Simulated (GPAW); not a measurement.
# Energy-loss spectra of HfS2 at finite momentum

What would EELS show for HfS2 at finite q?

Calculated with GPAW 26.7.0; DFT, PBE, plane-wave PAW (GPAW data sets), scalar-relativistic, RPA, finite momentum transfer.

## (1) Starting point

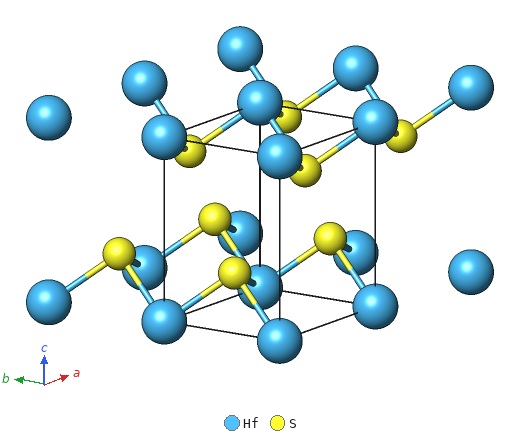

The starting structure, seen from a free direction (hafnium blue, sulfur yellow). 2×2×1 cells are drawn. Bonds to atoms that aren't drawn are left out. Some periodic images of atoms are drawn too.

## (2) Ground state

First the ground state: is it a metal or has it a gap?

This step: DFT, PBE, plane-wave PAW (GPAW data sets), scalar-relativistic, ground state (GPAW 26.7.0).

The input, gs.py:

```python
from ase import Atoms
from ase.dft.bandgap import bandgap
from gpaw import GPAW, PW, FermiDirac

atoms = Atoms(['Hf', 'S', 'S'],
              cell=[[3.639664179986, 0.000000000000, 0.000000000000],
                    [-1.819832089993, 3.152041641112, 0.000000000000],
                    [0.000000000000, 0.000000000000, 6.055562470000]],
              scaled_positions=[[0.000000000000, 0.000000000000, 0.000000000000],
                                [0.333333333333, 0.666666666667, 0.236047950000],
                                [0.666666666667, 0.333333333333, 0.763952050000]],
              pbc=[True, True, True])
atoms.calc = GPAW(mode=PW(500), xc='PBE', kpts={'size': (7, 7, 4), 'gamma': True},
                  occupations=FermiDirac(0.05), maxiter=150, txt='gs.txt')
print('energy (eV)', atoms.get_potential_energy())
print('Fermi level (eV)', atoms.calc.get_fermi_level())
print('valence electrons', atoms.calc.get_number_of_electrons())
print('gap (eV)', bandgap(atoms.calc, output=None)[0])
print('direct gap (eV)', bandgap(atoms.calc, direct=True, output=None)[0])
atoms.calc.write('gs.gpw')
```

Command:

```sh
OMP_NUM_THREADS=1 python gs.py
```

Numbers of over 12 decimals in the logs are rounded to 6 here.

Log:

```text
__  _  _
 | _ |_)|_||  |
 |__||  | ||/\| - 26.7.0

Versions:
  Python: 3.12.14
  ASE:    3.29.0
  Numpy:  2.5.5
  Scipy:  1.18.1
  Libxc:  7.0.0

Input parameters:
  mode=PW(ecut=500.0),
  kpts=MonkhorstPack(size=(7, 7, 4), gamma=True),
  maxiter=150,
  occupations=Occupations(name='fermi-dirac', width=0.05, fixmagmom=False),
  xc=XC(name='PBE')

Diagonalizing LCAO Hamiltonian
Converting LCAO to pw mode

            S

[...]
|         17 |        10.393 |     0.000 |
|         18 |        10.717 |     0.000 |

Gap: 1.240 eV
Transition (v -> c):
  (s=0, k=4, n=11, [0.14, 0.00, 0.00]) -> (s=0, k=21, n=12, [0.43, 0.00, 0.50])
Direct/indirect transitions are different
Direct gap: 1.923 eV
Transition at: (s=0, k=10, n=11, [0.29, 0.00, -0.25])

--- standard output ---
energy (eV) -20.414015
Fermi level (eV) 5.424705
valence electrons 24.0
gap (eV) 1.240293
direct gap (eV) 1.922978
[key lines of the parts left out:]
Converged in 9 steps
Free energy:     -20.414015
dipole moment: (-6.613667, -11.455207, -22.007236)  # |e|*Ang
```

Elapsed: 11 s, on 1 thread of Arm Neoverse V2, shared host; peak memory 0.16 GiB.

Read-outs, printed or worked out from the files:

- energy: -20.41 eV
- Fermi energy: 5.425 eV
- gap on the k-mesh: 1.240 eV
- direct gap on the mesh: 1.923 eV
- electrons: 24

There is a gap, 1.24 eV on this mesh (points off the mesh can give less).

## (3) Bands for the response

At the fixed density, many empty bands are solved on the mesh of the response, since the spectrum sums over them.

This step: DFT, PBE, plane-wave PAW (GPAW data sets), scalar-relativistic, bands at fixed density (GPAW 26.7.0).

The input, nscf.py:

```python
from ase.dft.bandgap import bandgap
from gpaw import GPAW, FermiDirac

calc = GPAW('gs.gpw').fixed_density(kpts={'size': (10, 10, 5), 'gamma': True}, nbands=52, convergence={'bands': 46},
                                    occupations=FermiDirac(0.001), txt='nscf.txt')
print('gap (eV)', bandgap(calc, output=None)[0])
print('direct gap (eV)', bandgap(calc, direct=True, output=None)[0])
print('top band over the Fermi level (eV)', min(calc.get_eigenvalues(kpt=k)[45] for k in range(len(calc.get_ibz_k_points()))) - calc.get_fermi_level())
calc.write('full.gpw', mode='all')
```

Command:

```sh
OMP_NUM_THREADS=1 python nscf.py
```

Log:

```text
Diagonalizing LCAO Hamiltonian
Converting LCAO to pw mode
convergence criteria:
- Maximum integral of absolute [eigenst]ate change: 4e-08 eV^2 / valence electron
maximum number of iterations: 150

SCF iterations
|iter     |      energy | eigst |  dens |
|iter:   1||             | +3.56 |       |
|iter:   2||             | +2.25 |       |
|iter:   3||             | +1.28 |       |
[...]
|iter:  11||             | -6.26 |       |
|iter:  12||             | -6.94 |       |
|iter:  13||             | -7.47c|       |
SCF steps: 13
  __  _  _
 | _ |_)|_||  |
 |__||  | ||/\| - 26.7.0

Versions:
  Python: 3.12.14
  ASE:    3.29.0
  Numpy:  2.5.5
  Scipy:  1.18.1
  Libxc:  7.0.0

Input parameters:
  mode=PW(ecut=500.0),
  convergence={'bands': 46},
  gpts=array([20, 20, 32]),
  kpts=MonkhorstPack(size=(10, 10, 5), gamma=True),
  maxiter=150,
  nbands=52,
  occupations=Occupations(name='fermi-dirac', width=0.001, fixmagmom=False),
  parallel={},
  xc=XC(name='PBE')

--- standard output ---
gap (eV) 1.213942
direct gap (eV) 1.956103
top band over the Fermi level (eV) 27.564679
```

Wall time 75 s (1 thread); peak memory 0.26 GiB.

This step gave:

| Property | Result |
| --- | --- |
| gap on the k-mesh | 1.214 eV |
| direct gap on the mesh | 1.956 eV |

## (4) Loss at finite momentum

At finite momentum transfer the loss function −Im 1/ε shows plasmons and single-particle transitions.

This step: DFT, PBE, plane-wave PAW (GPAW data sets), scalar-relativistic, RPA, finite momentum transfer (GPAW 26.7.0).

The input, eels.py:

```python
import numpy as np
from gpaw.response.df import DielectricFunction

df = DielectricFunction('full.gpw', frequencies={'type': 'nonlinear', 'domega0': 0.03, 'omega2': 8},
                        ecut=60,
                        eta=0.1,
                        nbands=46,
                        txt='df.txt')
for i, q_c in enumerate([[0.1000000000, 0.0000000000, 0.0000000000], [0.2000000000, 0.0000000000, 0.0000000000], [0.5000000000, 0.0000000000, 0.0000000000]]):
    df.get_eels_spectrum(xc='RPA', q_c=np.array(q_c), filename=f'eels_{i}.csv')
```

Command:

```sh
OMP_NUM_THREADS=1 python eels.py
```

Log:

```text
Using integrator: PointIntegrator
NonLinearFrequencyDescriptor(from 0.000 to 93.938 eV, 535 points)
Nonperiodic BCs:  [False False False]
Using integrator: PointIntegrator
NonLinearFrequencyDescriptor(from 0.000 to 93.938 eV, 535 points)
Nonperiodic BCs:  [False False False]

Calculating chi0 body with:
    Ground state adapter containing:
    Number of spins: 1
    Number of kpoints: 500
    Number of irreducible kpoints: 58
    Number of completely occupied states: 12
    Number of partially occupied states: 12

    Linear response parametrization:
    q_c: [0.1, 0.0, 0.0]
    Number of frequency points: 535
    Planewave cutoff: 60.0
    Number of bands: 46
    Number of planewaves: 76
    Broadening (eta): 0.1

Integrating chi0 body.

Symmetries of q_c:
    Direct symmetries (Uq -> q): 2
    Indirect symmetries (TUq -> q): 0
In total 2 allowed symmetries.

275 groups of equivalent kpoints. 45.000000% reduction.

Integral kind: spectral function
```

Elapsed: 46 s, on 1 thread; peak memory 0.38 GiB.

This step gave:

| Item | Value |
| --- | --- |
| centre of weight of the strongest loss peak in the window | 20.48 eV |

The loss function −Im 1/ε(q,E) has structure finer than the step of the table below, so its rows give means over 2 eV, whole bins alone (the curve runs from 0 to 27.5 eV). Peaks (eV: height): q = 0.20 Å⁻¹ 20.2: 2.09; q = 0.40 Å⁻¹ 20.6: 1.99; q = 1.00 Å⁻¹ 15.3: 0.691, 23.7: 1.38.

The momentum lies along (0.87, 0.50, 0.00); shown as far as the bands summed reach, 27 eV. Loss function −Im 1/ε(q,E) against energy loss; means over each step:

```
energy loss (eV)  q = 0.20 Å⁻¹  q = 0.40 Å⁻¹  q = 1.00 Å⁻¹
               2        0.0145        0.0134        0.0118
               4         0.132         0.104        0.0544
               6         0.110         0.122         0.124
               8         0.194         0.173         0.168
              10         0.287         0.302         0.253
              12         0.630         0.547         0.300
              14         0.758         0.730         0.498
              16         0.960         0.926         0.555
              18          1.48          1.26         0.617
              20          1.96          1.77          1.00
              22          1.84          1.78          1.19
              24          1.00          1.17          1.28
              26         0.529         0.616          1.12
```

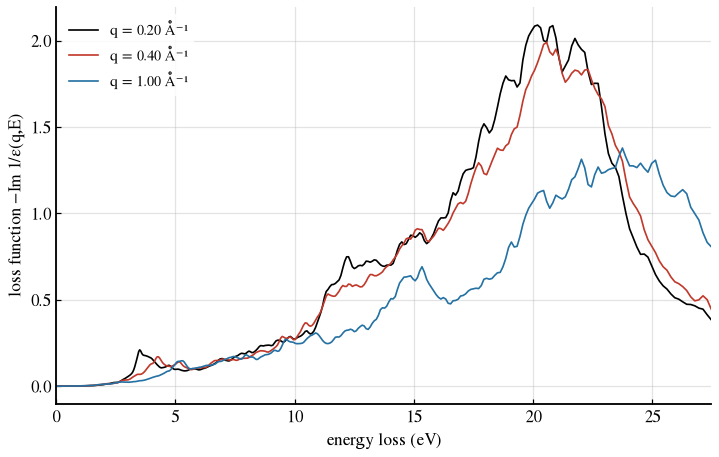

Loss function −Im 1/ε(q,E) against energy loss.

## (5) What came out

```
centre of weight of the strongest loss peak in the window (loss at finite momentum, q = 0.20 per Å) : 20.5 eV
```

What this shows: At q = 0.20 Å⁻¹ the loss function has distinct maxima near 3.5 eV, 20.2 eV, 20.8 eV and 21.8 eV. Heights and fine structure depend on the k-mesh and the broadening typed. Spin-orbit coupling is left out although heavy atoms are present. The window ends at 27 eV, and stronger loss can lie above it. Excitons are missing, and the PBE gap sets the onset of loss too low as a rule.

[Machine, clock and banner lines and Python warnings are left out of the logs.]

[Logs are printed without paths, hosts, clocks, repeated set-up lines and the standing remarks that a program may print on its own settings, such as how far it seeks lower states.]

[Hosts, paths, dates, database ids (printed as entryN), source tags and the programs' standing remarks are cut or masked in the printed files.]
